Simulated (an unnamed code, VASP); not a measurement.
# InAs in two plane-wave programs, part 2 of 2

Wanted: the spread between two codes on one cell, functional and k mesh.  The structure shown is the end of the VASP relaxation below.

VASP 6.6.1 and the unnamed code.

So far: Set-up; VASP: relaxation, revPBE with D3(BJ).

## 3. The unnamed code: single point, revPBE with D3(BJ)

Level of this step: the unnamed code beside VASP: Kohn-Sham DFT, plane waves, revPBE with D3(BJ) (unnamed code).

The unnamed code runs on its default PAW (the set named soft_2) files.

The same cell, functional, mesh and smearing now go to the unnamed code, which takes its cutoff from its data sets.

The input, input.yaml:

```yaml
crystal:
  lattice:
    - [8.55316363, 0.0, 0.0]
    - [-4.27658181, 7.40725698, 0.0]
    - [0.0, 0.0, 24.65346804]
  atoms:
    - { symbol: As, position: [0.5, 0.0, 0.31881924] }
    - { symbol: As, position: [0.5, 0.5, 0.31881924] }
    - { symbol: As, position: [0.0, 0.0, 0.31881924] }
    - { symbol: As, position: [0.0, 0.5, 0.31881924] }
    - { symbol: As, position: [0.66666667, 0.83333333, 0.47006919] }
    - { symbol: As, position: [0.66666667, 0.33333333, 0.47006919] }
    - { symbol: As, position: [0.16666667, 0.83333333, 0.47006919] }
    - { symbol: As, position: [0.16666667, 0.33333333, 0.47006919] }
    - { symbol: In, position: [0.16666667, 0.83333333, 0.3542282] }
    - { symbol: In, position: [0.16666667, 0.33333333, 0.3542282] }
    - { symbol: In, position: [0.66666667, 0.83333333, 0.3542282] }
    - { symbol: In, position: [0.66666667, 0.33333333, 0.3542282] }
    - { symbol: In, position: [0.33333333, 0.66666667, 0.50078766] }
    - { symbol: In, position: [0.33333333, 0.16666667, 0.50078766] }
    - { symbol: In, position: [0.83333333, 0.66666667, 0.50078766] }
    - { symbol: In, position: [0.83333333, 0.16666667, 0.50078766] }
hamiltonian:
  xc: revpbe
  pseudopotentials: { kind: paw }
  dispersion: d3bj
kpoints:
  mp_grid: { grid: [2, 2, 1] }
scf:
  occupations: { method: gaussian, width: 0.05 }
  n_extra_bands: 8
efield:
  axis: 3
  dipole_correction: true
  ramp_width: 0.04
output:
  forces: true
  eigenvalues: true
  write_density: true
  write_potential: true
  elf: true
  volumetric_format: npy
```

Launch:

```
$ dft run input.yaml --threads 4 --pin off --max-ram 9216MiB --backend cpu --events-out ev --progress --plain --runs-dir out
```

Numbers of over 12 decimals in the logs are rounded to 6 here.

The log of the run:

```text
scf.n_extra_bands = 8 over 112 filled bands (N_el = 224.0): the run solves 120 bands
Engine: dft, aarch64-unknown-linux-gnu
Pseudopotentials: kind: paw
Pseudopotential: As, paw, valence charge 15, recommended cutoff 420 eV (normal), As.paw
Pseudopotential: In, paw, valence charge 13, recommended cutoff 420 eV (normal), In.paw
Functional definition: revPBE
  parameter kappa = 1.245
  parameter beta = 0.066725
  exchange = pbe_x(kappa = kappa, mu = beta*pi^2/3)
  correlation = pbe_c(beta = beta)
Crystal: 16 atoms, lattice volume = 1561.932 Å³
Basis set: ecut = 420 eV, 30497 PW (Γ), exchange–correlation on 120×120×360 points (8 copies of the dense FFT grid, shifted against one another)
Bands: 120, of which v1, the nominal top of the filled ones, is band 112 counted from 1 (111 counted from 0)
Symmetry: 24 space group operations
Space group: P3m1 (ITA 156), of the structure as read, at distance tolerance 1.2e-4 Å
k-points: 2 of 4
Non-local potential: As, projectors of the file, l = 0: 2, l = 1: 2, l = 2: 3, l = 3: 1
Non-local potential: In, projectors of the file, l = 0: 2, l = 1: 2, l = 2: 2, l = 3: 2
PAW form: soft (Blöchl's): semilocal exchange-correlation on the pseudo side does not see the compensation charge
PAW frozen core: As, regenerated for the run's functional, and the local potential with it (the file was generated under x = pbe(κ = 0.804, μ = 0.219515), c = pbe(β = 0.066725))
PAW frozen core: In, regenerated for the run's functional, and the local potential with it (the file was generated under x = pbe(κ = 0.804, μ = 0.219515), c = pbe(β = 0.066725))
PAW one-centre angular grid: As, 590 points (default); XC on 64 Gauss nodes
PAW one-centre angular grid: In, 590 points (default); XC on 64 Gauss nodes
Initial density: superposition of atomic densities (neutral atoms: chi_scale 0, normalization atom), corrected by the library's trained network
Initial wavefunctions: pseudopotential atomic-orbital guess
Functional: x = revpbe(κ = 1.245, μ = 0.219515), c = pbe(β = 0.066725)
SCF iter   1: F=—  HF=-83718.199950 eV  |F-HF|=—  |Δ(HF+E_count)|=         —  Δρ=2.54e-3  dr2=1.24e0  ethr=1.77e-3  p=0.676 e·Å  D=7.83e-2 V/Å  ΔV_dip=-1.93 eV  dr2_dipole=3.47e-1  V_vac-E_F(+/−)=3.14/5.07 eV  ⟨swp⟩=6.0  Hψ=1004  notcnv=0
efield: sawtooth ramp at fractional position 0.8898 (placed from the atoms, in the widest stretch of the axis that holds none; the zero of the levels goes with the place), width 0.0400; the density the first Hamiltonian is built on has a dipole p = 0.676 e·Å; the dipole correction subtracts the counter field D = 7.83e-2 V/Å, which shifts the + side's vacuum level by -1.93 eV against the − side's; the planar-averaged density in the ramp window peaks in size at 7.8e-7 e/Å³
preconditioner: auto → Resta (q_TF=auto, 1.974 Å⁻¹)  ε∞=1.9  [insulator: Δε(μ)=0.358 eV  Ē_g=11.604 eV  σ=0.050 eV  W_gap=1.00  n_scr=200 (ndim 8)  ℏωp=11.3 eV  f_vac=0.670  D(μ)=0.00/eV (n_scr^D=0)  ε∞_Penn≈1.9  vacuum switching on, ρ_ref=9.8e-3 e/Å³]
SCF iter   2: F=—  HF=-83720.002418 eV  |F-HF|=—  |Δ(HF+E_count)|=    1.80e0  Δρ=1.52e-2  dr2=6.96e1  ethr=5.53e-4  p=1.341 e·Å  D=1.55e-1 V/Å  ΔV_dip=-3.83 eV  dr2_dipole=2.42e1  V_vac-E_F(+/−)=2.20/6.03 eV  ⟨swp⟩=3.0  Hψ=356  notcnv=0  defer=5  recentre
preconditioner: auto → LDOS  [insulator: Δε(μ)=0.086 eV  Ē_g=11.342 eV  σ=0.050 eV  W_gap=0.74  n_scr=200 (ndim 8)  ℏωp=11.3 eV  f_vac=0.671  D(μ)=29.87/eV (n_scr^D=176)  ε∞_Penn≈2.0  β→1.0]
SCF iter   3: F=—  HF=-83718.157655 eV  |F-HF|=—  |Δ(HF+E_count)|=    1.84e0  Δρ=2.10e-3  dr2=9.20e-1  ethr=5.53e-4  p=0.696 e·Å  D=8.07e-2 V/Å  ΔV_dip=-1.99 eV  dr2_dipole=2.58e-1  V_vac-E_F(+/−)=3.10/5.09 eV  ⟨swp⟩=3.0  Hψ=348  notcnv=0  defer=2
SCF iter   4: F=—  HF=-83718.097523 eV  |F-HF|=—  |Δ(HF+E_count)|=   6.01e-2  Δρ=1.64e-3  dr2=4.48e-1  ethr=4.11e-4  p=0.753 e·Å  D=8.72e-2 V/Å  ΔV_dip=-2.15 eV  dr2_dipole=1.15e-1  V_vac-E_F(+/−)=2.97/5.12 eV  ⟨swp⟩=2.0  Hψ=302  notcnv=0  defer=2
SCF iter   5: F=—  HF=-83718.072879 eV  |F-HF|=—  |Δ(HF+E_count)|=   2.46e-2  Δρ=1.48e-3  dr2=3.81e-1  ethr=2.00e-4  p=0.849 e·Å  D=9.84e-2 V/Å  ΔV_dip=-2.43 eV  dr2_dipole=9.44e-2  V_vac-E_F(+/−)=2.74/5.16 eV  ⟨swp⟩=2.5  Hψ=272  notcnv=0  defer=5
SCF iter   6: F=—  HF=-83718.061163 eV  |F-HF|=—  |Δ(HF+E_count)|=   1.17e-2  Δρ=7.10e-4  dr2=9.88e-2  ethr=1.70e-4  p=0.846 e·Å  D=9.80e-2 V/Å  ΔV_dip=-2.42 eV  dr2_dipole=2.69e-2  V_vac-E_F(+/−)=2.74/5.15 eV  ⟨swp⟩=2.5  Hψ=309  notcnv=0  defer=2
SCF iter   7: F=—  HF=-83718.060334 eV  |F-HF|=—  |Δ(HF+E_count)|=   8.29e-4  Δρ=4.24e-4  dr2=4.29e-2  ethr=4.41e-5  p=0.849 e·Å  D=9.83e-2 V/Å  ΔV_dip=-2.42 eV  dr2_dipole=1.32e-2  V_vac-E_F(+/−)=2.72/5.15 eV  ⟨swp⟩=1.0  Hψ=238  notcnv=0  defer=2
SCF iter   8: F=—  HF=-83718.059687 eV  |F-HF|=—  |Δ(HF+E_count)|=   6.47e-4  Δρ=2.54e-4  dr2=1.72e-2  ethr=1.91e-5  p=0.847 e·Å  D=9.82e-2 V/Å  ΔV_dip=-2.42 eV  dr2_dipole=5.60e-3  V_vac-E_F(+/−)=2.72/5.14 eV  ⟨swp⟩=1.0  Hψ=238  notcnv=0  defer=2
SCF iter   9: F=—  HF=-83718.058949 eV  |F-HF|=—  |Δ(HF+E_count)|=   7.37e-4  Δρ=1.10e-4  dr2=2.13e-3  ethr=7.70e-6  p=0.839 e·Å  D=9.72e-2 V/Å  ΔV_dip=-2.40 eV  dr2_dipole=7.37e-4  V_vac-E_F(+/−)=2.74/5.14 eV  ⟨swp⟩=1.0  Hψ=238  notcnv=0  defer=2
SCF iter  10: F=—  HF=-83718.058941 eV  |F-HF|=—  |Δ(HF+E_count)|=   8.41e-6  Δρ=1.28e-4  dr2=2.87e-3  ethr=9.52e-7  p=0.829 e·Å  D=9.60e-2 V/Å  ΔV_dip=-2.37 eV  dr2_dipole=6.37e-4  V_vac-E_F(+/−)=2.76/5.13 eV  ⟨swp⟩=2.0  Hψ=269  notcnv=0  defer=2
SCF iter  11: F=—  HF=-83718.058800 eV  |F-HF|=—  |Δ(HF+E_count)|=   1.41e-4  Δρ=2.38e-5  dr2=1.00e-4  ethr=9.52e-7  p=0.829 e·Å  D=9.61e-2 V/Å  ΔV_dip=-2.37 eV  dr2_dipole=2.33e-5  V_vac-E_F(+/−)=2.76/5.13 eV  ⟨swp⟩=1.0  Hψ=238  notcnv=0  defer=2
SCF iter  12: F=—  HF=-83718.058794 eV  |F-HF|=—  |Δ(HF+E_count)|=   6.16e-6  Δρ=3.83e-6  dr2=1.04e-6  ethr=4.49e-8  p=0.830 e·Å  D=9.61e-2 V/Å  ΔV_dip=-2.37 eV  dr2_dipole=1.05e-7  V_vac-E_F(+/−)=2.76/5.13 eV  ⟨swp⟩=2.0  Hψ=265  notcnv=0  defer=2
SCF iter  13: F=—  HF=-83718.058485 eV  |F-HF|=—  |Δ(HF+E_count)|=   3.09e-4  Δρ=1.60e-6  dr2=9.92e-8  ethr=4.46e-11  p=0.830 e·Å  D=9.61e-2 V/Å  ΔV_dip=-2.37 eV  dr2_dipole=1.87e-8  V_vac-E_F(+/−)=2.76/5.13 eV  ⟨swp⟩=12.0  Hψ=2023  notcnv=0
SCF iter  14: F=-83718.058485 eV  HF=-83718.058485 eV  |F-HF|=2.67e-8  |Δ(HF+E_count)|=   1.77e-8  Δρ=5.28e-7  dr2=3.59e-8  ethr=4.43e-11  p=0.830 e·Å  D=9.61e-2 V/Å  ΔV_dip=-2.37 eV  dr2_dipole=6.84e-9  V_vac-E_F(+/−)=2.76/5.13 eV  ⟨swp⟩=6.5  Hψ=1659  notcnv=0
SCF 1 converged in 14 iterations: F = -83718.058485 eV  dr2 = 3.59e-8
  greatest PAW one-centre occupation: 0.999 electrons in one spin orbital (limit 2), on the As atom at site 3 (counted from 0), in its partial waves of l = 2
WARN: The output density's exchange-correlation potential varies sharply where the density is thin. Do not read a vacuum level from v_tot or v_xc, or from such a field of the output density. On a cell that repeats whose density bears no net charge and no dipole along the vacuum's axis use v_es (v_loc + v_h of the components); under efield.dipole_correction with no amplitude use v_es + v_field, which holds any externa [...]
SCF converged after 14 iterations
Free energy (F): -83718.058485 eV
Harris-Foulkes:  -83718.058485 eV  (|F-HF|=2.67e-8)
Internal energy: -83718.042342 eV  (E = F + TS)
E sigma→0 (E₀):  -83718.050414 eV
Entropy (-TS):   -0.016143 eV (-1.009 meV/atom)
Fermi energy:    -0.469580 eV
Dipole field:    D = 0.096151 V/Å  (p = 0.829957 e·Å, saw-weighted, corrected)
Work function:   Φ+ = 2.7600 eV   Φ− = 5.1304 eV
Levels:          The Fermi level and band energies are counted from a zero that moves with the ramp; work functions are not
--- Per-component energies (eV) ---
  E_band       = -4429.868385
  E_kinetic    = 2761.347525
  E_local      = -182996.650596  (includes V_loc(G=0)·N_el)
  E_nonlocal   = -2441.011991
  E_hartree    = 90107.357887
  E_xc         = -2355.574526
  E_vxc        = -1418.680738  (∫ρ·V_xc dr)
  E_paw        = -47992.494756  (= ΣΔE_a)
  E_vpaw       = -549.676777  (= ΣTr[D̂ρ^β])
  E_aug_tail   = 0.000271  (compensation charges beyond the density's cutoff)
  E_efield     = 0.039901  (sawtooth field / dipole correction)
  E_vefield    = 0.084169  (∫n·V_field dr)
  E_ewald      = 59206.365489
  E_disp       = -6.461603  (pairwise vdW)
  E_core_change = -0.959942  (= ΣΔE_core)
  E_smearing   = -0.016143  (= −TS)
  E_closure    = 0.000000  (closes the sum)
  Σ components = -83718.058485   (vs F -83718.058485, Δ=0.00e0)
--- Forces (eV/Å), atoms counted from 1 ---
  atom   1  As     0.00000000     0.00000000     0.19341488
  atom   2  As     0.00000000     0.00000000     0.19341488
  atom   3  As     0.00000000     0.00000000     0.19341488
  atom   4  As     0.00000000     0.00000000     0.19341488
  atom   5  As     0.00000000    -0.00000000     0.02590961
  atom   6  As     0.00000000    -0.00000000     0.02590961
  atom   7  As     0.00000000    -0.00000000     0.02590961
  atom   8  As     0.00000000    -0.00000000     0.02590961
  atom   9  In    -0.00000000     0.00000000    -0.14796310
  atom  10  In    -0.00000000     0.00000000    -0.14796310
  atom  11  In    -0.00000000     0.00000000    -0.14796310
  atom  12  In    -0.00000000     0.00000000    -0.14796310
  atom  13  In     0.00000000     0.00000000    -0.07135377
  atom  14  In     0.00000000     0.00000000    -0.07135377
  atom  15  In    -0.00000000     0.00000000    -0.07135377
  atom  16  In    -0.00000000     0.00000000    -0.07135377
  max |Σ_I F_I| component: 3.05e-5 eV/Å
--- Band table (eV) ---
  k-point 0: bands = [... 108 lower, -1.5970, -1.5970, -0.5012, -0.5012, -0.4579, -0.2224, -0.2224, -0.2224, ... 4 higher]
  k-point 1: bands = [... 108 lower, -1.1948, -1.1948, -1.0545, -1.0545, -0.3280, -0.3280, -0.0018, -0.0018, ... 4 higher]
```

Wall time 10 s (4 threads of Arm Neoverse V2, shared host); peak memory 2.4 GiB; 38 s of CPU time.

## 4. Comparison

Known differences besides the PAW data sets themselves: the data sets hold 224 valence electrons in the unnamed code (default PAW (the set named soft_2) files) and 64 in VASP; the cutoff is 420 eV in the unnamed code and 400 eV in VASP (PREC = Normal, projectors in real space); the unnamed code makes its cores anew for this functional, VASP keeps those of its PBE data sets; VASP leaves aspherical gradient terms in its spheres out (LASPH is not set), the unnamed code keeps them. Total energies have different zeros and are not compared.

Forces on 10 of the 16 atoms, picked by the larger force of the two programs (eV/Å; atoms numbered as in POSCAR):

| atom | unnamed code x, y, z | VASP x, y, z |
| --- | --- | --- |
| As1 | 0.000, 0.000, 0.193 | 0.000, 0.000, 0.113 |
| As2 | 0.000, 0.000, 0.193 | 0.000, 0.000, 0.113 |
| As3 | 0.000, 0.000, 0.193 | 0.000, 0.000, 0.113 |
| As4 | 0.000, 0.000, 0.193 | 0.000, 0.000, 0.113 |
| In9 | 0.000, 0.000, -0.148 | 0.000, 0.000, -0.096 |
| In10 | 0.000, 0.000, -0.148 | 0.000, 0.000, -0.096 |
| In11 | 0.000, 0.000, -0.148 | 0.000, 0.000, -0.096 |
| In12 | 0.000, 0.000, -0.148 | 0.000, 0.000, -0.096 |
| In13 | 0.000, 0.000, -0.071 | 0.000, 0.000, -0.007 |
| In14 | 0.000, 0.000, -0.071 | 0.000, 0.000, -0.007 |

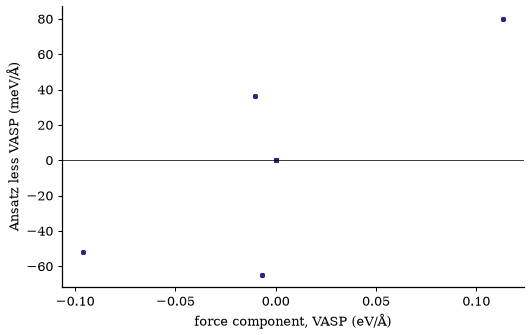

Difference of the force components against their size.

The forces differ by 35 meV/Å r.m.s., which is 81.3 % of the r.m.s. force of 0.04 eV/Å (both taken over all components, held atoms included).

## 5. Looking for the cause

The difference is large enough to ask for its cause, so further runs change the set-up of one program at a time, as the table lists.

| run | r.m.s. force difference (meV/Å) |
| --- | --- |
| as above | 35 |
| cores kept as stored, as VASP does | 35 |
| unnamed code's larger PAW set (cutoff 620 eV) | 34 |
| norm-conserving potentials (cutoff 1143 eV) | 25 |

## 6. Results

```
r.m.s. force difference (single point, revPBE with D3(BJ)) : 35 meV/Å
```

The r.m.s. force difference is 35 meV/Å (single point, revPBE with D3(BJ)), beyond the 12 meV/Å picked in this series as the mark of a large difference. For single point, revPBE with D3(BJ): no further run halves the r.m.s. force difference; only the unnamed code's side was varied, and the unnamed code's runs with other potentials lie closer to each other than to VASP, which for this quantity points to VASP's side; this was not tested here. How closely two codes agree says nothing of how well the functional describes the real material.

[Lines on the potential files, build, host, timing and source positions are cut from VASP's logs without a mark.]

[Logs are printed without paths, hosts, clocks, repeated set-up lines and the standing remarks that a program may print on its own settings, such as how far it seeks lower states.]

[Hosts, paths, dates, database ids (printed as entryN), source tags and the programs' standing remarks are cut or masked in the printed files.]
